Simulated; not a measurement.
# Angle-resolved view of monolayer WCu2S4, part 2 of 3

How far below the vacuum do the levels of monolayer WCu2S4 lie, and where along the normal do they sit? Spin–orbit coupling is left out of the bands unless a step names it.

DFT, PBEsol, plane-wave PAW, default files, scalar-relativistic.

So far, gap on the k-mesh (eV): step 3 (relaxation) 1.59.

**4. Bands by layer (continued)**

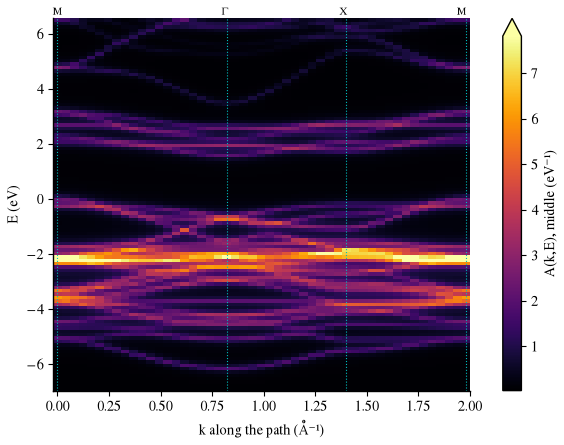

A(k,E), middle over k along the path and E. Zero: valence-band maximum.

Peaks of A(k,E) at the labelled points: for each region the eleven nearest the zero at most, each over 6 % of that point's highest, and the highest may be left out; weight and spread sum the levels within three half widths or 0.3 eV, so near peaks share levels. Peaks of the spectral function, the first 40 of 99 rows:

| point | weight on | E (eV) | A (1/eV) | weight near the peak | rms spread of levels (eV) |
| --- | --- | --- | --- | --- | --- |
| M | total | -3.65 | 15.62 | 6 | 0.098 |
| M | total | -3.31 | 9.814 | 4 | 0.106 |
| M | total | -2.25 | 15.8 | 6 | 0.064 |
| M | total | -2.17 | 15.71 | 6 | 0.064 |
| M | total | -1.77 | 4.877 | 1 | 0 |
| M | total | -0.23 | 8.486 | 3 | 0.106 |
| M | total | -0.01 | 4.973 | 3 | 0.106 |
| M | total | 2.03 | 4.613 | 2 | 0.106 |
| M | total | 2.25 | 4.68 | 2 | 0.106 |
| M | total | 2.67 | 4.422 | 1 | 0 |
| M | total | 3.13 | 8.153 | 2 | 0 |
| M | top | -5.11 | 0.369 | 0.088 | 0 |
| M | top | -4.65 | 0.411 | 0.112 | 0.071 |
| M | top | -3.65 | 1.532 | 0.499 | 0.067 |
| M | top | -2.15 | 0.375 | 0.11 | 0.053 |
| M | top | -1.79 | 0.114 | 0.022 | 0 |
| M | top | -0.23 | 0.869 | 0.253 | 0.082 |
| M | top | 2.03 | 0.467 | 0.169 | 0.102 |
| M | top | 2.23 | 0.325 | 0.169 | 0.102 |
| M | top | 2.67 | 0.498 | 0.118 | 0 |
| M | top | 3.13 | 0.525 | 0.127 | 0 |
| M | top | 4.77 | 0.682 | 0.172 | 0 |
| M | middle | -3.65 | 7.446 | 2.684 | 0.097 |
| M | middle | -3.31 | 5.889 | 1.928 | 0.101 |
| M | middle | -2.25 | 12.74 | 4.714 | 0.063 |
| M | middle | -2.17 | 11.96 | 4.714 | 0.063 |
| M | middle | -1.79 | 3.51 | 0.718 | 0 |
| M | middle | -0.23 | 3.523 | 1.288 | 0.108 |
| M | middle | -0.01 | 2.28 | 1.288 | 0.108 |
| M | middle | 2.03 | 1.586 | 0.77 | 0.105 |
| M | middle | 2.25 | 2.018 | 0.77 | 0.105 |
| M | middle | 2.67 | 2.09 | 0.484 | 0 |
| M | middle | 3.13 | 2.88 | 0.701 | 0 |
| Γ | total | -2.93 | 11.58 | 3 | 0.024 |
| Γ | total | -2.45 | 11.45 | 3 | 0.035 |
| Γ | total | -2.09 | 10.81 | 4 | 0.067 |
| Γ | total | -2.01 | 11.27 | 4 | 0.067 |
| Γ | total | -1.67 | 5.84 | 2 | 0.077 |
| Γ | total | -1.53 | 5.488 | 2 | 0.077 |
| Γ | total | -0.71 | 11.27 | 3 | 0.022 |

The DOS has structure finer than the step of the table below, so its rows give means over 1 eV, whole bins alone (the curve runs from -15.2 to 6.27 eV). Peaks (eV: height): total -12.3: 17.4, -3.8: 14.2, -2.1: 19.5, 2.7: 12.0; Cu 3d -3.8: 5.27, -3.1: 4.59, -2.1: 15.4, -0.3: 3.06; S 3p -3.8: 7.07, -3.1: 5.73, -2.5: 5.24, -0.3: 5.74; S 3s -13.1: 2.82, -12.3: 14.9; W 5d -4.2: 2.21, -2.0: 1.53, 2.0: 5.58, 2.7: 4.91.

* holds the states left over by the projection beside any projected weight of its own, shared among the starred shells. DOS against E, zero at the valence-band maximum; means over each step; 7 of 9 lines; values in states/eV/cell:

| E (eV) | total | Cu 3d | S 3p | S 3s | W 5d | Cu 4s | Cu 4p* |
| --- | --- | --- | --- | --- | --- | --- | --- |
| -14 | 0.0760 | 3.0e-4 | 0.00187 | 0.0473 | 2.4e-4 | 0.0141 | 9.0e-6 |
| -13 | 3.39 | 0.0476 | 0.0659 | 2.49 | 0.112 | 0.336 | 0.00162 |
| -12 | 4.54 | 0.123 | 0.0369 | 3.87 | 0.347 | 0.0943 | 0.00202 |
| -11 | 0 | 0 | 0 | 0 | 0 | 0 | 0 |
| -10 | 0 | 0 | 0 | 0 | 0 | 0 | 0 |
| -9 | 0 | 0 | 0 | 0 | 0 | 0 | 0 |
| -8 | 0 | 0 | 0 | 0 | 0 | 0 | 0 |
| -7 | 3.9e-5 | 0 | 1.7e-5 | 0 | 1.2e-5 | 7.7e-6 | 0 |
| -6 | 1.33 | 0.0942 | 0.595 | 0.0189 | 0.379 | 0.220 | 0.0151 |
| -5 | 4.58 | 0.746 | 2.34 | 0.222 | 0.682 | 0.345 | 0.0428 |
| -4 | 9.53 | 2.95 | 4.71 | 0.220 | 1.39 | 0.0549 | 0.0847 |
| -3 | 9.29 | 3.63 | 4.60 | 0.143 | 0.694 | 0.0455 | 0.0843 |
| -2 | 12.5 | 8.99 | 2.06 | 0.188 | 1.01 | 0.0572 | 0.0933 |
| -1 | 3.80 | 1.79 | 1.67 | 0.0192 | 0.216 | 0.0189 | 0.0583 |
| 0 | 3.00 | 1.00 | 1.88 | 0.00250 | 0.0443 | 0.0126 | 0.0337 |
| 1 | 0.0230 | 0.00176 | 0.00685 | 2.1e-4 | 0.0125 | 5.7e-4 | 7.4e-4 |
| 2 | 5.48 | 0.369 | 2.15 | 0.0542 | 2.48 | 0.0721 | 0.231 |
| 3 | 4.53 | 0.137 | 1.87 | 0.112 | 1.82 | 0.0549 | 0.345 |
| 4 | 0.525 | 0.00212 | 0.102 | 0.0824 | 0.00716 | 0.244 | 0.0385 |
| 5 | 2.37 | 0.00978 | 0.328 | 0.173 | 0.0681 | 0.736 | 0.655 |

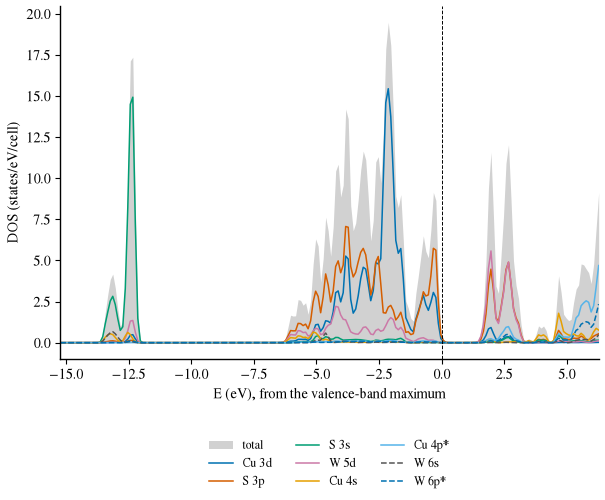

DOS, plotted against E.

Sums over each group's atoms; a table of it gives point samples, which can step over narrow peaks. DOS of the group against E, zero at the valence-band maximum; 7 of 8 lines; values in states/eV:

| E (eV) | layer 2: Cu 3d | layer 1: S 3p | layer 3: S 3p | layer 2: W 5d | layer 1: S 3s | layer 3: S 3s | layer 2: Cu 4s |
| --- | --- | --- | --- | --- | --- | --- | --- |
| -14 | 0 | 0 | 0 | 0 | 0 | 0 | 0 |
| -12 | 0.0140 | 0.00217 | 0.00217 | 0.0387 | 0.221 | 0.221 | 0.00398 |
| -10 | 0 | 0 | 0 | 0 | 0 | 0 | 0 |
| -8 | 0 | 0 | 0 | 0 | 0 | 0 | 0 |
| -6 | 0.0884 | 0.344 | 0.344 | 0.460 | 0.00409 | 0.00409 | 0.285 |
| -4 | 2.79 | 2.26 | 2.26 | 1.61 | 0.101 | 0.101 | 0.0381 |
| -2 | 12.2 | 1.05 | 1.05 | 1.44 | 0.101 | 0.101 | 0.0679 |
| 0 | 0.321 | 0.317 | 0.317 | 0.00627 | 3.6e-4 | 3.6e-4 | 0.00369 |
| 2 | 0.728 | 1.86 | 1.86 | 4.47 | 0.0146 | 0.0146 | 0.142 |
| 4 | 0.00373 | 0.0924 | 0.0924 | 0.0124 | 0.0745 | 0.0745 | 0.437 |
| 6 | 0.00916 | 0.157 | 0.157 | 0.0413 | 0.0352 | 0.0352 | 0.474 |

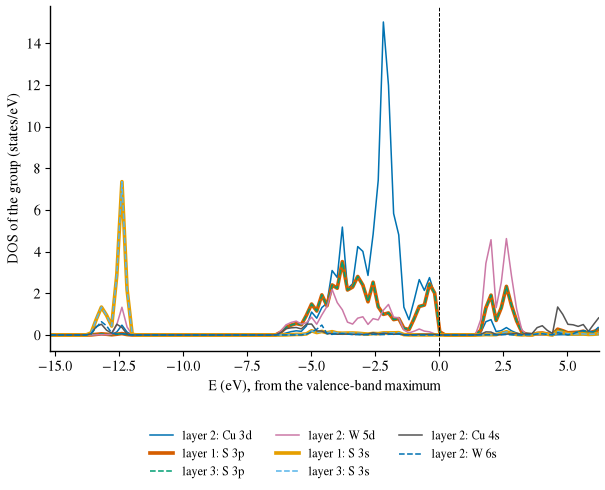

DOS of the group, plotted against E.

This run's widths, added to any smearing of the DOS itself: Gaussian 0.1 eV, Lorentzian 0.1 eV. Intensity against binding energy, zero at the valence-band maximum; values in % of the maximum within 13 eV:

| binding energy (eV) | 21.2 eV | 40.8 eV | 250 eV | 1486.7 eV | 8047.8 eV |
| --- | --- | --- | --- | --- | --- |
| 0 | 11.0 | 4.26 | 5.20 | 3.72 | 0.579 |
| 2 | 75.0 | 89.6 | 85.6 | 62.0 | 14.8 |
| 4 | 90.3 | 48.7 | 29.4 | 34.8 | 15.6 |
| 6 | 17.6 | 8.84 | 2.08 | 6.07 | 4.58 |
| 8 | 0.298 | 0.193 | 0.122 | 0.168 | 0.103 |
| 10 | 0.126 | 0.156 | 0.0883 | 0.197 | 0.169 |
| 12 | - | 4.88 | 2.04 | 8.20 | 8.18 |
| 14 | - | 0.333 | 0.168 | 0.620 | 0.665 |

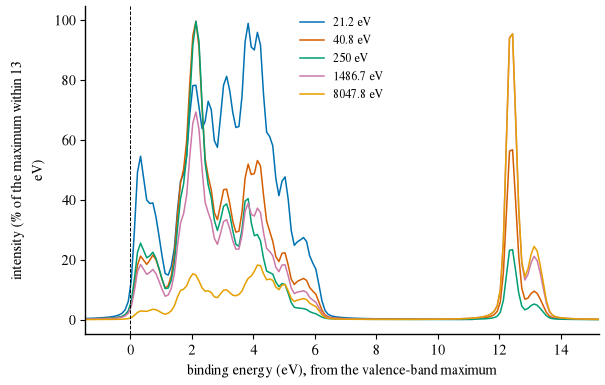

Intensity, plotted against binding energy.

Maxima picked by a test of local sharpness, so broad peaks and shoulders can be missing; peaks within 0.45 eV of a curve's cut are left out. Valence peaks, by row, the first 40 of 46 rows:

| photon energy (eV) | binding energy (eV) | height (% of the maximum within 13 eV) | main shell | its share (%) |
| --- | --- | --- | --- | --- |
| 21.2 | 5.657 | 27.66 | W 5d | 56.71 |
| 21.2 | 5.007 | 48.49 | S 3p | 56.42 |
| 21.2 | 4.157 | 96.8 | S 3p | 46.8 |
| 21.2 | 3.807 | 100 | S 3p | 61.5 |
| 21.2 | 3.107 | 81.61 | S 3p | 63.73 |
| 21.2 | 2.557 | 73.8 | S 3p | 60.39 |
| 21.2 | 2.057 | 79.32 | W 5d | 39.16 |
| 21.2 | 0.7072 | 39.46 | S 3p | 70.62 |
| 21.2 | 0.3072 | 55.42 | S 3p | 84.47 |
| 40.8 | 13.16 | 9.558 | S 3s | 88.62 |
| 40.8 | 12.41 | 59.63 | S 3s | 66.72 |
| 40.8 | 5.657 | 13.89 | W 5d | 80.22 |
| 40.8 | 5.007 | 22.92 | W 5d | 58.23 |
| 40.8 | 4.157 | 53.88 | W 5d | 59.6 |
| 40.8 | 3.807 | 52.28 | Cu 3d | 49.47 |
| 40.8 | 3.107 | 44.26 | Cu 3d | 55.99 |
| 40.8 | 2.107 | 100 | Cu 3d | 76.23 |
| 40.8 | 0.7572 | 21.63 | Cu 3d | 68.3 |
| 40.8 | 0.3572 | 21.27 | Cu 3d | 70.46 |
| 250 | 13.16 | 5.242 | S 3s | 87.37 |
| 250 | 12.41 | 24.55 | S 3s | 87.62 |
| 250 | 4.957 | 12.34 | Cu 3d | 61.07 |
| 250 | 4.157 | 28.5 | Cu 3d | 74.25 |
| 250 | 3.807 | 41.88 | Cu 3d | 77.39 |
| 250 | 3.107 | 39.05 | Cu 3d | 79.53 |
| 250 | 2.157 | 100 | Cu 3d | 96.39 |
| 250 | 0.7072 | 22.58 | Cu 3d | 81.64 |
| 250 | 0.3072 | 25.72 | Cu 3d | 73.15 |
| 1487 | 13.16 | 21.29 | S 3s | 88.19 |
| 1487 | 12.41 | 100 | S 3s | 88.21 |
| 1487 | 5.657 | 9.713 | W 5d | 60.53 |
| 1487 | 5.007 | 18.86 | W 5d | 37.33 |
| 1487 | 4.157 | 37.68 | W 5d | 44.97 |
| 1487 | 3.807 | 39.36 | Cu 3d | 46.07 |
| 1487 | 3.107 | 33.76 | Cu 3d | 51.47 |
| 1487 | 2.107 | 69.5 | Cu 3d | 76.9 |
| 1487 | 0.7072 | 16.79 | Cu 3d | 61.42 |
| 1487 | 0.3072 | 18.51 | Cu 3d | 56.88 |
| 8048 | 13.16 | 24.65 | S 3s | 77.99 |
| 8048 | 12.41 | 100 | S 3s | 90.32 |

From the valence-band maximum. Table of planar mean, electrostatic potential by z:

| z (Å) | planar mean, electrostatic potential (eV) |
| --- | --- |
| 0 | 5.73 |
| 1 | 5.73 |
| 2 | 5.73 |
| 3 | 5.73 |
| 4 | 5.73 |
| 5 | 5.72 |
| 6 | 5.48 |
| 7 | 0.175 |
| 8 | -4.95 |
| 9 | -9.95 |
| 10 | -3.32 |
| 11 | 4.10 |
| 12 | 5.66 |
| 13 | 5.73 |
| 14 | 5.73 |
| 15 | 5.73 |
| 16 | 5.73 |
| 17 | 5.73 |

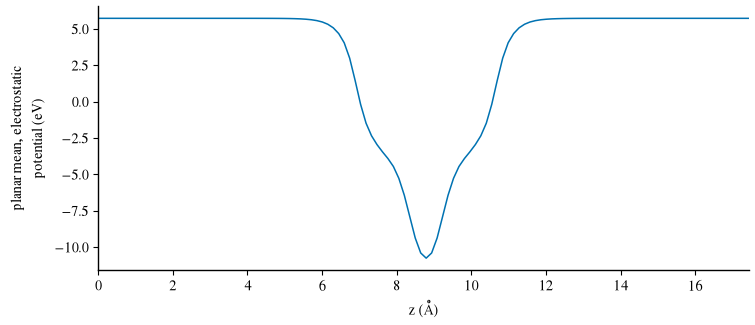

Planar mean, electrostatic potential against z.

The intensity has structure finer than the step of the table below, so its rows give means over 1 eV, whole bins alone (the curve runs from -15.2 to 1.47 eV). Peaks (eV: height): S K-beta -3.7: 100.0, -0.4: 58.1; S K-beta, E along x -3.7: 105, -0.5: 51.6; S K-beta, E along y -3.7: 105, -0.5: 51.6; S K-beta, E along z -3.2: 104, -0.3: 72.5; S L2,3 -12.4: 95.9.

Shapes are the site's partial DOS without matrix elements, which overweights lines from ligand s bands. Intensity against emission energy less the core level's binding energy, zero at the valence-band maximum; means over each step; values in % of the unpolarised maximum:

| emission energy less the core level's binding energy (eV) | S K-beta | S K-beta, E along x | S K-beta, E along y | S K-beta, E along z | S L2,3 | W L-beta5 | Cu L-alpha |
| --- | --- | --- | --- | --- | --- | --- | --- |
| -14 | 0.609 | 0.483 | 0.483 | 0.862 | 1.03 | 16.0 | 0.279 |
| -13 | 1.52 | 1.01 | 1.01 | 2.53 | 23.1 | 20.3 | 0.966 |
| -12 | 1.17 | 0.838 | 0.838 | 1.84 | 30.7 | 22.7 | 1.26 |
| -11 | 0.754 | 0.728 | 0.728 | 0.806 | 0.260 | 23.0 | 0.427 |
| -10 | 0.934 | 0.951 | 0.951 | 0.899 | 0.0817 | 24.2 | 0.451 |
| -9 | 1.32 | 1.38 | 1.38 | 1.21 | 0.0420 | 28.4 | 0.588 |
| -8 | 2.12 | 2.27 | 2.27 | 1.84 | 0.0277 | 36.9 | 0.853 |
| -7 | 4.51 | 5.12 | 5.12 | 3.30 | 0.0243 | 50.8 | 1.45 |
| -6 | 18.2 | 22.6 | 22.6 | 9.50 | 0.198 | 69.6 | 3.78 |
| -5 | 51.0 | 53.6 | 53.6 | 45.7 | 1.87 | 88.2 | 13.0 |
| -4 | 90.2 | 92.1 | 92.1 | 86.2 | 1.92 | 98.7 | 34.0 |
| -3 | 88.3 | 86.1 | 86.1 | 92.7 | 1.25 | 96.9 | 51.7 |
| -2 | 50.5 | 47.7 | 47.7 | 56.0 | 1.56 | 84.9 | 82.0 |
| -1 | 42.1 | 39.6 | 39.6 | 47.1 | 0.232 | 66.7 | 31.7 |
| 0 | 34.7 | 30.0 | 30.0 | 44.2 | 0.0326 | 48.2 | 14.5 |

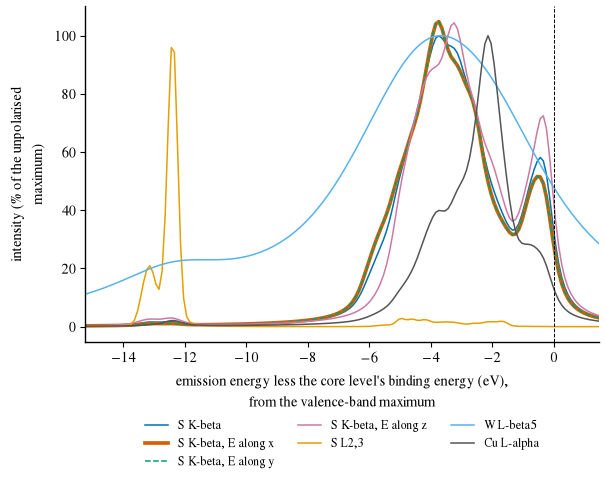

Intensity, plotted against emission energy less the core level's binding energy.

The broadened DOS, unweighted empty DOS by E, zero at the valence-band maximum; read off at these points:

| E (eV) | broadened DOS, unweighted empty DOS (states/eV/cell) |
| --- | --- |
| 0.50 | 0 |
| 1.00 | 0.0139 |
| 1.50 | 1.54 |
| 2.00 | 6.71 |
| 2.50 | 7.61 |
| 2.57 | 7.99 |
| 3.00 | 4.00 |
| 3.50 | 0.423 |
| 4.00 | 0.705 |
| 4.50 | 1.45 |
| 5.00 | 2.03 |
| 5.50 | 3.69 |

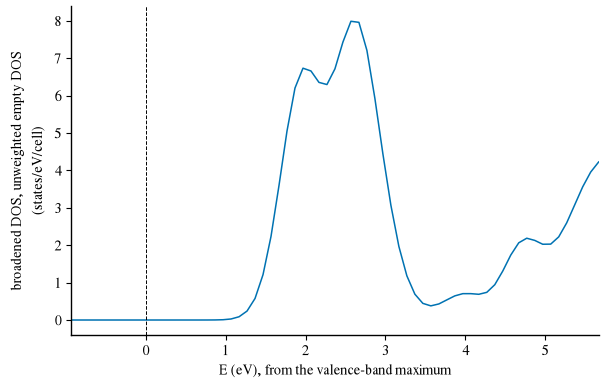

Broadened DOS, unweighted empty DOS against E.

Recipe: projected DOS times atomic cross section and asymmetry factor (linear light, 10° from the polarisation), occupied states only, Fermi edge at 77 K, a Lorentzian width of 0.1 eV growing by 0 eV per eV of binding energy, and a resolution of 0.1 eV. Each atom is damped by exp[−depth/(λ cos θ)], θ = 30° from the normal, λ from the universal curve. Curves are cut 10 eV under the photon energy, above any shell that the free atom's threshold puts out of reach, or at the lower edge of the window: 11.2 eV at 21.2 eV, 15.3 eV at 40.8 eV, 15.3 eV at 250 eV, 15.3 eV at 1486.7 eV and 15.3 eV at 8047.8 eV. A star in tables and legends marks shells that hold the states left over by the projection (1.1 % of the filled ones), a stand-in for orbitals that the files don't project on. Matrix elements of the solid and inelastic losses aren't modelled, nor non-dipole terms, which matter above 3 keV.

Share of each shell in the spectrum's area (%), by photon energy:

| shell | 21.2 eV | 40.8 eV | 250 eV | 1486.7 eV | 8047.8 eV |
| --- | --- | --- | --- | --- | --- |
| S 3s | 0.0 | 10.6 | 7.4 | 26.7 | 51.3 |
| S 3p | 54.8 | 6.4 | 14.3 | 12.2 | 3.4 |
| W 6s | 0.0 | 0.0 | 0.1 | 0.6 | 3.6 |
| W 5d | 32.3 | 34.7 | 0.2 | 20.8 | 32.3 |
| Cu 4s | 0.1 | 0.3 | 0.2 | 1.3 | 4.3 |
| Cu 3d | 12.5 | 47.9 | 77.7 | 38.2 | 4.5 |

Cross sections used, in Mb an electron:

| shell | 21.2 eV | 40.8 eV | 250 eV | 1486.7 eV | 8047.8 eV |
| --- | --- | --- | --- | --- | --- |
| S 3s | - | 0.21 | 0.029 | 9.8e-4 | 1.5e-5 |
| S 3p | 1.1 | 0.14 | 0.026 | 2.5e-4 | 8.4e-7 |
| W 6s | 0.033 | 0.013 | 0.0033 | 2.4e-4 | 1.2e-5 |
| W 5d | 5.5 | 1.7 | 0.0062 | 0.0015 | 1.9e-5 |
| Cu 4s | 0.027 | 0.035 | 0.0056 | 2.8e-4 | 7.6e-6 |
| Cu 3d | 0.80 | 1.00 | 0.17 | 8.0e-4 | 1.0e-6 |

Regions along c: top from 10.6 to 14.1 Å, middle from 8.2 to 9.4 Å.

States with weight above 0.08 nearest the zero at M of the zone, within the window kept, -6.2 to 6.5 eV (levels that the program groups as degenerate share a row):

| E (eV) | weight, total | weight, top | weight, middle |
| --- | --- | --- | --- |
| -2.28 | 2.00 | 0.01 | 1.75 |
| -2.25 | 1.00 | 0.02 | 0.77 |
| -2.16 | 1.00 | 0.00 | 0.85 |
| -2.13 | 2.00 | 0.08 | 1.34 |
| -1.77 | 1.00 | 0.02 | 0.72 |
| -0.23 | 2.00 | 0.21 | 0.82 |
| 0.00 | 1.00 | 0.04 | 0.47 |
| 2.04 | 1.00 | 0.11 | 0.33 |
| 2.25 | 1.00 | 0.06 | 0.44 |
| 2.67 | 1.00 | 0.12 | 0.48 |

States with weight above 0.08 nearest the zero at Γ of the zone, within the window kept, -6.2 to 6.5 eV (levels that the program groups as degenerate share a row):

| E (eV) | weight, total | weight, top | weight, middle |
| --- | --- | --- | --- |
| -2.14 | 1.00 | 0.00 | 0.92 |
| -2.10 | 1.00 | 0.01 | 0.73 |
| -1.99 | 2.00 | 0.19 | 1.01 |
| -1.68 | 1.00 | 0.06 | 0.64 |
| -1.52 | 1.00 | 0.04 | 0.60 |
| -0.73 | 2.00 | 0.06 | 1.18 |
| -0.68 | 1.00 | 0.06 | 0.62 |
| 1.59 | 1.00 | 0.05 | 0.47 |
| 1.95 | 1.00 | 0.04 | 0.71 |
| 2.19 | 1.00 | 0.15 | 0.33 |

States with weight above 0.08 nearest the zero at X of the zone, within the window kept, -6.2 to 6.5 eV (levels that the program groups as degenerate share a row):

| E (eV) | weight, total | weight, top | weight, middle |
| --- | --- | --- | --- |
| -2.12 | 1.00 | 0.02 | 0.76 |
| -1.99 | 1.00 | 0.01 | 0.80 |
| -1.90 | 1.00 | 0.01 | 0.83 |
| -1.87 | 1.00 | 0.02 | 0.70 |
| -1.56 | 1.00 | 0.03 | 0.69 |
| -1.05 | 1.00 | 0.06 | 0.65 |
| -0.57 | 1.00 | 0.08 | 0.44 |
| -0.21 | 1.00 | 0.11 | 0.41 |
| 1.77 | 1.00 | 0.07 | 0.56 |
| 2.06 | 1.00 | 0.07 | 0.47 |

The largest force component on a free atom is 0.024 eV/Å, so the atoms are at rest for these settings too.

Measured cost: 26 s on 4 threads of Intel Xeon Platinum 8488C (Sapphire Rapids), shared host (SCF, states at listed k-points, fields at the nuclei and DOS, PBEsol, Cu2WS4, 7 atoms, k-mesh 6×6×1, cutoff 420 eV).

(Continued in part 3 of 3.)

[Hosts, paths, dates, database ids (printed as entryN), source tags and the programs' standing remarks are cut or masked in the printed files.]

[Maps of the electrostatic potential energy from the program leave out the sawtooth potential of an applied field or a dipole correction, so their vacuum need not be flat; work functions include it.]
